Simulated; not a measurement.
# Relaxation around a Cu interstitial in ZnO

A Cu interstitial in ZnO, a crystal with space group P6₃mc: neutral, in a supercell of 73 atoms whose total spin moment was set to 1 μB. The atoms were relaxed with r²SCAN.

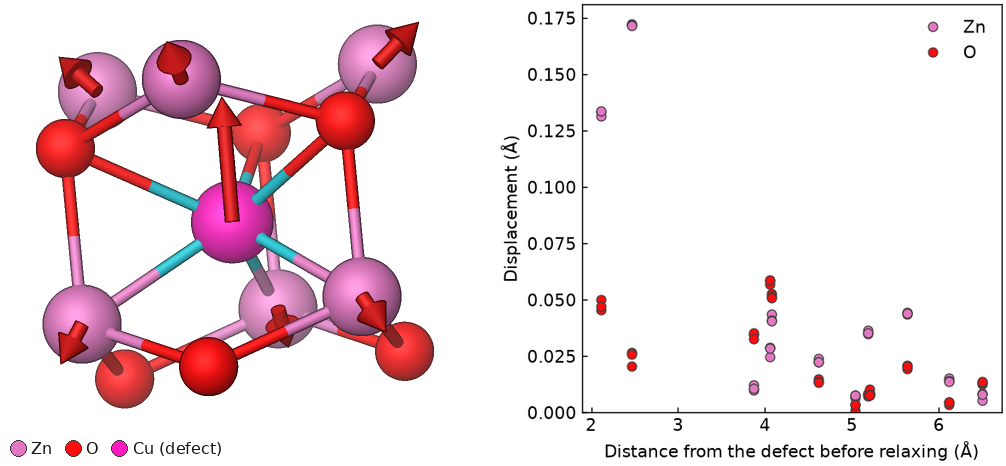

Left: the surroundings of the defect before relaxing, with arrows 4 times as long as the displacements. Right: how far each other atom moves.

The nearest neighbours of the Cu atom are three O and three Zn. Some of them move toward it and others away: O from 2.11 Å to 2.02 Å; Zn from 2.11 Å to 2.42–2.43 Å. Three Zn from farther out come as near as that, 2.42–2.43 Å away. Cu itself leaves the site's centre by 0.35 Å. The largest displacement of another atom is 0.17 Å; beyond 4.9 Å, half the shortest distance between a defect and its periodic image, no atom moves by more than 0.05 Å.

The run (relaxation of atoms, r2SCAN, spin-polarised, Zn36CuO36, 73 atoms, k-mesh 1×1×1, cutoff 500 eV) took 7 min on 4 threads of Arm Neoverse V2, shared host.
